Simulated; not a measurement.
Geometry relaxation of BSiH₃F₂

System: BSiH₃F₂.
Method: RKS PBE0-D4/def2-TZVP.

Figures and captions count atoms from 1; the log counts them from 0 in places.

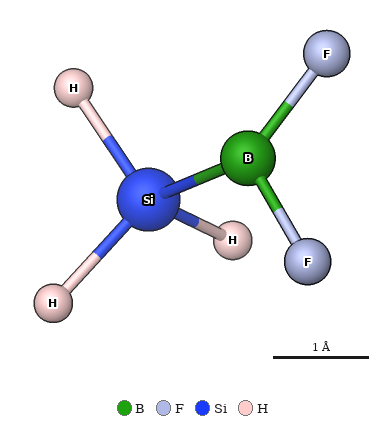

Fig. 1: The structure as given in the input (ball-and-stick view, seen at a tilt).

Key numbers

| quantity | value |
| --- | --- |
| outcome | converged |
| total energy | −14032.7816 eV |
| mean-field energy | −14032.6934 eV |
| dispersion energy | −0.0883 eV |
| SCF solution under orbital rotations | stable |
| largest force (length of the vector) at the end | 0.001 eV/Å |
| dipole moment | 0.93 D |
| hardware | 8 threads of AMD EPYC, 31 GiB of memory available, shared host |
| wall time | 15 s (CPU time 87 s) |
| peak memory | 0.5 GiB |

The input
```yaml
crystal:
  periodic: [false, false, false]
  atoms:
    - {symbol: B, position_ang: [-0.435651, 0.244479, -0.633042]}
    - {symbol: F, position_ang: [-0.572097, -0.488602, -1.797277]}
    - {symbol: F, position_ang: [-1.044614, 1.483148, -0.711902]}
    - {symbol: Si, position_ang: [-0.856571, -0.807087, 1.093052]}
    - {symbol: H, position_ang: [-0.534816, -0.014851, 2.322165]}
    - {symbol: H, position_ang: [-2.287814, -1.206361, 1.186305]}
    - {symbol: H, position_ang: [-0.038614, -2.056864, 1.198292]}
basis:
  gaussian: {orbitals: def2-TZVP}
hamiltonian: {xc: pbe0, dispersion: d4}
relax: {f_tol: 0.005, max_steps: 200}
```

Command:
```bash
dft run in.yaml --threads 8 --pin off --events-out ev --progress --plain --max-ram 19148MiB
```

Output
```
Functional definition: PBE0
  name "PBE0"
  cite "Adamo & Barone, J. Chem. Phys. 110, 6158 (1999) doi:10.1063/1.478522"
  cite "Perdew, Burke & Ernzerhof, Phys. Rev. Lett. 77, 3865 (1996) doi:10.1103/PhysRevLett.77.3865"
  parent pbe
  parameter a = 0.25
  parameter kappa = 0.804
  parameter beta = 0.06672455060314922
  exchange = (1 - a)*pbe_x(kappa = kappa, mu = beta*pi^2/3) + a*exact_x
  correlation = pbe_c(beta = beta)
881 factors; their error is unknown
mean field evaluation 1: about -14029.8599 eV, gradient 3.7e1 eV
mean field evaluation 2: about -14027.2500 eV, gradient 5.9e1 eV
mean field evaluation 4: about -14031.8839 eV, gradient 8.4e-1 eV
mean field evaluation 8: about -14031.9410 eV, gradient 1.7e-1 eV
mean field evaluation 16: about -14031.9410 eV, gradient 3.7e-5 eV
mean field -14031.94098506 eV, -515.6643200096 hartree, gradient 3.7e-5 eV, S^2 0.000000; 0 other end points of the search recorded, 0 dependent functions left out
the calculation of the forces begins
reference -14031.94101663 eV, -515.6643211698 hartree; 20, 20 occupied and 128, 128 virtual orbitals, 881 factors
relax step   1: F+E_penalty+E_count = -14032.02956580 eV  Δ(F+E_penalty+E_count) = +0.000e0 eV  max|allowed force component| = 4.088e0 eV/Å  Δτ_max = 0.0000 Å  (25 SCF iters, accepted)
these checks for a lower state are left out or cut short: starts, cluster_reference, orbital_swaps, neighbouring_geometries, increment
881 factors; their error is unknown
mean field -14032.49559663 eV, -515.6847016092 hartree, gradient 1.5e-5 eV, S^2 0.000000; 0 other end points of the search recorded, 0 dependent functions left out
the calculation of the forces begins
reference -14032.49562850 eV, -515.6847027802 hartree; 20, 20 occupied and 128, 128 virtual orbitals, 881 factors
relax step   2: F+E_penalty+E_count = -14032.58337762 eV  Δ(F+E_penalty+E_count) = -5.538e-1 eV  max|allowed force component| = 2.205e0 eV/Å  Δτ_max = 0.1949 Å  (32 SCF iters, accepted)
these checks for a lower state are left out or cut short: starts, cluster_reference, orbital_swaps, neighbouring_geometries, increment
881 factors; their error is unknown
mean field -14032.59484164 eV, -515.6883487959 hartree, gradient 2.0e-5 eV, S^2 0.000000; 0 other end points of the search recorded, 0 dependent functions left out
the calculation of the forces begins
reference -14032.59487365 eV, -515.6883499723 hartree; 20, 20 occupied and 128, 128 virtual orbitals, 881 factors
relax step   3: F+E_penalty+E_count = -14032.68296102 eV  Δ(F+E_penalty+E_count) = -9.958e-2 eV  max|allowed force component| = 1.454e0 eV/Å  Δτ_max = 0.0407 Å  (28 SCF iters, accepted)
these checks for a lower state are left out or cut short: starts, cluster_reference, orbital_swaps, neighbouring_geometries, increment
881 factors; their error is unknown
mean field evaluation 32: about -14032.4800 eV, gradient 7.5e0 eV
mean field -14032.68611912 eV, -515.6917031814 hartree, gradient 2.6e-5 eV, S^2 0.000000; 0 other end points of the search recorded, 0 dependent functions left out
the calculation of the forces begins
reference -14032.68615134 eV, -515.6917043655 hartree; 20, 20 occupied and 128, 128 virtual orbitals, 881 factors
relax step   4: F+E_penalty+E_count = -14032.77438399 eV  Δ(F+E_penalty+E_count) = -9.142e-2 eV  max|allowed force component| = 1.431e-1 eV/Å  Δτ_max = 0.0635 Å  (27 SCF iters, accepted)
these checks for a lower state are left out or cut short: starts, cluster_reference, orbital_swaps, neighbouring_geometries, increment
881 factors; their error is unknown
mean field -14032.69148592 eV, -515.6919004075 hartree, gradient 1.2e-5 eV, S^2 0.000000; 0 other end points of the search recorded, 0 dependent functions left out
the calculation of the forces begins
reference -14032.69151817 eV, -515.6919015930 hartree; 20, 20 occupied and 128, 128 virtual orbitals, 881 factors
relax step   5: F+E_penalty+E_count = -14032.77980340 eV  Δ(F+E_penalty+E_count) = -5.419e-3 eV  max|allowed force component| = 1.009e-1 eV/Å  Δτ_max = 0.0366 Å  (27 SCF iters, accepted)
these checks for a lower state are left out or cut short: starts, cluster_reference, orbital_swaps, neighbouring_geometries, increment
881 factors; their error is unknown
mean field -14032.68407255 eV, -515.6916279714 hartree, gradient 1.6e-5 eV, S^2 0.000000; 0 other end points of the search recorded, 0 dependent functions left out
the calculation of the forces begins
reference -14032.68410485 eV, -515.6916291584 hartree; 20, 20 occupied and 128, 128 virtual orbitals, 881 factors
relax step   6: F+E_penalty+E_count = -14032.77229866 eV  Δ(F+E_penalty+E_count) = +7.505e-3 eV  max|allowed force component| = 3.367e-1 eV/Å  Δτ_max = 0.0496 Å  (27 SCF iters, rejected (line search))
these checks for a lower state are left out or cut short: starts, cluster_reference, orbital_swaps, neighbouring_geometries, increment
881 factors; their error is unknown
mean field -14032.69309736 eV, -515.6919596271 hartree, gradient 1.3e-5 eV, S^2 0.000000; 0 other end points of the search recorded, 0 dependent functions left out
the calculation of the forces begins
reference -14032.69312966 eV, -515.6919608138 hartree; 20, 20 occupied and 128, 128 virtual orbitals, 881 factors
relax step   7: F+E_penalty+E_count = -14032.78136895 eV  Δ(F+E_penalty+E_count) = -1.566e-3 eV  max|allowed force component| = 3.728e-2 eV/Å  Δτ_max = 0.0248 Å  (27 SCF iters, accepted)
these checks for a lower state are left out or cut short: starts, cluster_reference, orbital_swaps, neighbouring_geometries, increment
881 factors; their error is unknown
mean field evaluation 64: about -14032.6933 eV, gradient 1.2e-3 eV
mean field -14032.69332969 eV, -515.6919681649 hartree, gradient 1.1e-5 eV, S^2 0.000000; 0 other end points of the search recorded, 0 dependent functions left out
the calculation of the forces begins
reference -14032.69336197 eV, -515.6919693513 hartree; 20, 20 occupied and 128, 128 virtual orbitals, 881 factors
relax step   8: F+E_penalty+E_count = -14032.78159964 eV  Δ(F+E_penalty+E_count) = -2.307e-4 eV  max|allowed force component| = 1.814e-2 eV/Å  Δτ_max = 0.0080 Å  (28 SCF iters, accepted)
these checks for a lower state are left out or cut short: starts, cluster_reference, orbital_swaps, neighbouring_geometries, increment
881 factors; their error is unknown
mean field -14032.69333734 eV, -515.6919684460 hartree, gradient 2.2e-5 eV, S^2 0.000000; 0 other end points of the search recorded, 0 dependent functions left out
the calculation of the forces begins
reference -14032.69336962 eV, -515.6919696325 hartree; 20, 20 occupied and 128, 128 virtual orbitals, 881 factors
relax step   9: F+E_penalty+E_count = -14032.78161125 eV  Δ(F+E_penalty+E_count) = -1.161e-5 eV  max|allowed force component| = 6.133e-4 eV/Å  Δτ_max = 0.0007 Å  (20 SCF iters, accepted)
```

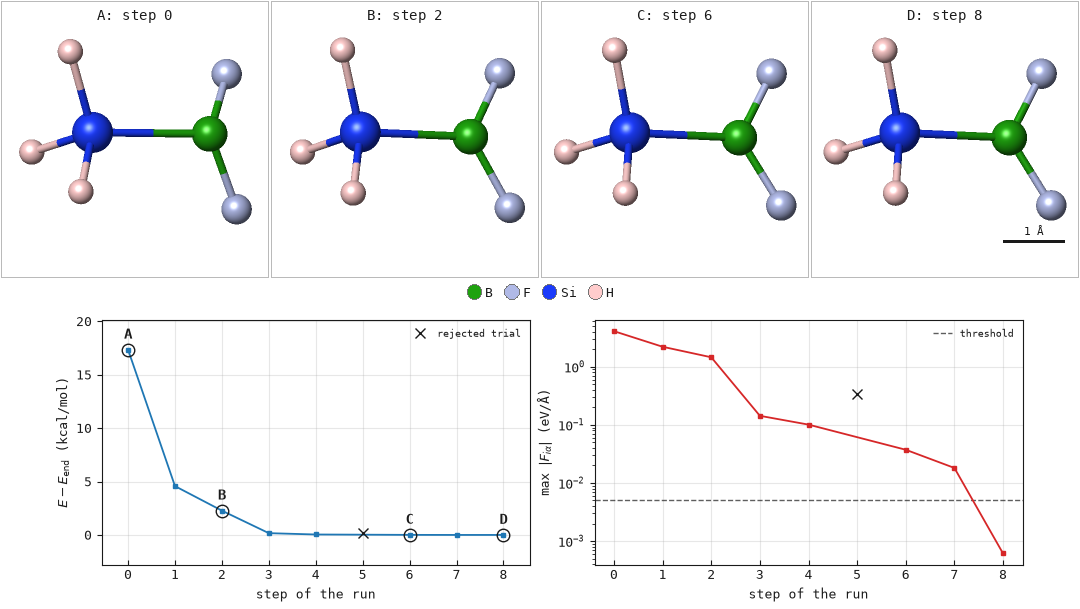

Fig. 2: Frames of the relaxation (ball-and-stick view, seen at a tilt) above the curves, on which the letters mark them (the first geometry is step 0 here and step 1 in the log).

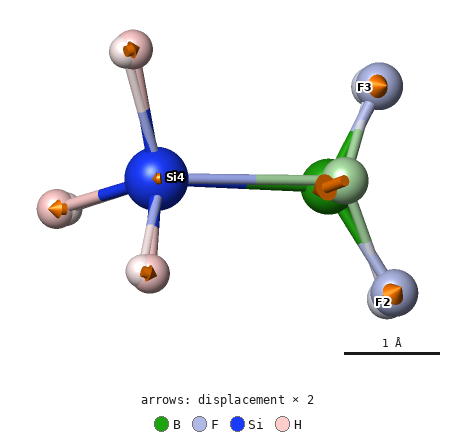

Fig. 3: Start (faint) and end (solid) with the displacements as orange arrows, magnified 2 times (ball-and-stick view, seen at a tilt). The two geometries are laid on each other by the best rigid fit. The largest move after the best rigid fit is that of B1, 0.28 Å. Largest moves by element: B 0.28 Å, F 0.15 Å, H 0.10 Å, Si 0.05 Å. Distances before and after: B1–F2 1.383 → 1.319 Å, B1–Si4 2.065 → 2.035 Å, Si4–H5 1.497 → 1.485 Å. Among the angles that change: F2–B1–Si4 114.4° → 121.9°, H5–Si4–H7 105.5° → 109.9°, B1–Si4–H6 112.6° → 108.2°. Over 8 geometry steps the energy falls by 17.3 kcal/mol. The largest force component goes from 4.1 to 0.00061 eV/Å. The line search rejected the trial step at point 5 (counted from 0) and went back. (Atoms are counted from 1 in the order of the input.)

```
881 factors; their error is unknown
mean field -14032.69333734 eV, -515.6919684460 hartree, gradient 2.2e-5 eV, S^2 0.000000; 1 other end points of the search recorded, 0 dependent functions left out
the calculation of the forces begins
reference -14032.69336962 eV, -515.6919696325 hartree; 20, 20 occupied and 128, 128 virtual orbitals, 881 factors
Total energy: -14032.78164353 eV, -515.6952136389 hartree
Atom 0 at    -0.706587     0.180767    -0.635320 Å, force    -0.000125     0.000049    -0.000149 eV/Å
Atom 1 at    -0.425755    -0.435410    -1.767733 Å, force    -0.000087     0.000569     0.000332 eV/Å
Atom 2 at    -0.885166     1.485918    -0.709887 Å, force     0.000189    -0.000613    -0.000250 eV/Å
Atom 3 at    -0.889761    -0.830325     1.120789 Å, force    -0.000111    -0.000051     0.000072 eV/Å
Atom 4 at    -0.530801     0.046140     2.264628 Å, force    -0.000089     0.000007    -0.000008 eV/Å
Atom 5 at    -2.308103    -1.256286     1.267458 Å, force     0.000308     0.000060     0.000025 eV/Å
Atom 6 at    -0.024004    -2.036943     1.117658 Å, force    -0.000085    -0.000021    -0.000021 eV/Å
Dipole moment:    -0.009493    -0.095094     0.168697 e Å
```

Trajectory as extended XYZ (Å, eV, eV/Å), 9 frames, from step=1 to step=9
```
7
Properties=species:S:1:pos:R:3:forces:R:3 step=1 energy=-14032.02957
B    -0.4357    0.2445   -0.6330   -4.0877  -0.0772  -1.6402
F    -0.5721   -0.4886   -1.7973    1.1666   1.4137   1.6515
F    -1.0446    1.4831   -0.7119    1.8862  -1.5897  -0.0018
Si   -0.8566   -0.8071    1.0931    1.2572  -0.0988   0.7259
H    -0.5348   -0.0149    2.3222   -0.0959   0.0092  -0.2092
H    -2.2878   -1.2064    1.1863   -0.0002   0.2122  -0.3852
H    -0.0386   -2.0569    1.1983   -0.1263   0.1307  -0.1411
7
Properties=species:S:1:pos:R:3:forces:R:3 step=2 energy=-14032.58338
B    -0.6217    0.1896   -0.6142   -1.2213   0.9205  -2.2051
F    -0.5094   -0.4547   -1.8230    0.1658   0.9234   1.9705
F    -0.9803    1.5101   -0.7414    0.8591  -1.9700   0.3779
Si   -0.8276   -0.8262    1.1404    0.0449   0.0116  -0.0010
H    -0.5295   -0.0006    2.3349    0.0259   0.0828  -0.0371
H    -2.2756   -1.1922    1.1660    0.0796   0.0317  -0.0225
H    -0.0262   -2.0720    1.1950    0.0460   0.0000  -0.0826
7
Properties=species:S:1:pos:R:3:forces:R:3 step=3 energy=-14032.68296
B    -0.6443    0.1829   -0.6122   -0.8117   0.5992  -1.4424
F    -0.4878   -0.4647   -1.7939    0.0620   0.7947   1.3621
F    -0.9583    1.4989   -0.7126    0.6006  -1.4540   0.1237
Si   -0.8437   -0.8301    1.1402    0.0660   0.1004  -0.1524
H    -0.5286    0.0268    2.3048    0.0220   0.0311   0.0589
H    -2.2861   -1.1996    1.1746    0.0181  -0.0168   0.0387
H    -0.0215   -2.0604    1.1567    0.0431  -0.0545   0.0113
7
Properties=species:S:1:pos:R:3:forces:R:3 step=4 energy=-14032.77438
B    -0.7034    0.1815   -0.6351    0.0799   0.0534  -0.0594
F    -0.4522   -0.4398   -1.7727   -0.0028   0.0200   0.0405
F    -0.9115    1.4829   -0.7142    0.0124  -0.0453   0.0060
Si   -0.8543   -0.8228    1.1226   -0.1431  -0.0864   0.0945
H    -0.5343    0.0318    2.2979    0.0248  -0.0022  -0.0867
H    -2.2886   -1.2211    1.2116    0.0236  -0.0199   0.0473
H    -0.0259   -2.0586    1.1476    0.0052   0.0804  -0.0423
7
Properties=species:S:1:pos:R:3:forces:R:3 step=5 energy=-14032.77980
B    -0.7093    0.1799   -0.6349    0.0855   0.0031   0.0332
F    -0.4353   -0.4416   -1.7662   -0.0213   0.0478  -0.0113
F    -0.8955    1.4843   -0.7057   -0.0048  -0.0219  -0.0490
Si   -0.8743   -0.8270    1.1214   -0.1009  -0.0372   0.0237
H    -0.5312    0.0427    2.2758    0.0110  -0.0005  -0.0216
H    -2.3013   -1.2398    1.2404    0.0250  -0.0131   0.0349
H    -0.0233   -2.0446    1.1269    0.0057   0.0218  -0.0099
7
Properties=species:S:1:pos:R:3:forces:R:3 step=6 energy=-14032.77230 accepted=F
B    -0.6828    0.1806   -0.6248   -0.3367   0.0586  -0.2553
F    -0.4306   -0.4253   -1.7691    0.1318  -0.1564   0.0230
F    -0.8874    1.4802   -0.7197    0.0698   0.1030   0.1645
Si   -0.9003   -0.8330    1.1210    0.2167   0.0155   0.0657
H    -0.5319    0.0494    2.2575   -0.0122  -0.0194   0.0230
H    -2.3115   -1.2647    1.2821   -0.0553   0.0124  -0.0474
H    -0.0256   -2.0335    1.1107   -0.0141  -0.0138   0.0264
7
Properties=species:S:1:pos:R:3:forces:R:3 step=7 energy=-14032.78137
B    -0.7074    0.1814   -0.6368    0.0219  -0.0150   0.0373
F    -0.4283   -0.4359   -1.7692   -0.0076   0.0120   0.0074
F    -0.8878    1.4865   -0.7108   -0.0013  -0.0148  -0.0069
Si   -0.8859   -0.8305    1.1228   -0.0261   0.0089  -0.0273
H    -0.5301    0.0452    2.2697   -0.0039  -0.0118  -0.0195
H    -2.3080   -1.2525    1.2606    0.0287   0.0009   0.0111
H    -0.0227   -2.0403    1.1214   -0.0116   0.0199  -0.0021
7
Properties=species:S:1:pos:R:3:forces:R:3 step=8 energy=-14032.78160
B    -0.7060    0.1807   -0.6349   -0.0065   0.0084  -0.0181
F    -0.4261   -0.4351   -1.7678    0.0027  -0.0044   0.0041
F    -0.8854    1.4857   -0.7103    0.0017  -0.0004   0.0064
Si   -0.8897   -0.8302    1.1205    0.0054  -0.0051   0.0117
H    -0.5310    0.0461    2.2647    0.0002  -0.0006  -0.0018
H    -2.3078   -1.2563    1.2676   -0.0031   0.0003  -0.0019
H    -0.0242   -2.0371    1.1177   -0.0004   0.0018  -0.0004
7
Properties=species:S:1:pos:R:3:forces:R:3 step=9 energy=-14032.78161
B    -0.7066    0.1808   -0.6353   -0.0001   0.0000  -0.0001
F    -0.4258   -0.4354   -1.7677   -0.0001   0.0006   0.0003
F    -0.8852    1.4859   -0.7099    0.0002  -0.0006  -0.0003
Si   -0.8898   -0.8303    1.1208   -0.0001  -0.0001   0.0001
H    -0.5308    0.0461    2.2646   -0.0001   0.0000   0.0000
H    -2.3081   -1.2563    1.2675    0.0003   0.0001   0.0000
H    -0.0240   -2.0369    1.1177   -0.0001   0.0000   0.0000
```

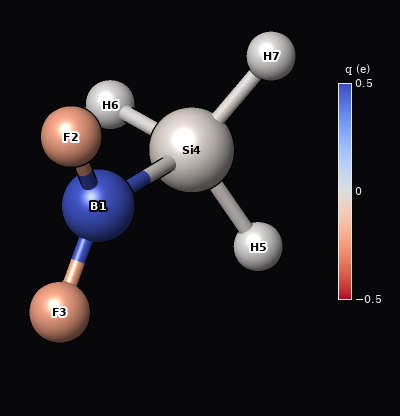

Fig. 4: Mulliken charges, as the colour of each atom (ball-and-stick view, seen at a tilt; atoms are numbered from 1 in the order of the input; Mulliken charges depend strongly on the basis). By element: B +0.48, F −0.22, Si −0.02 and H −0.01 e.
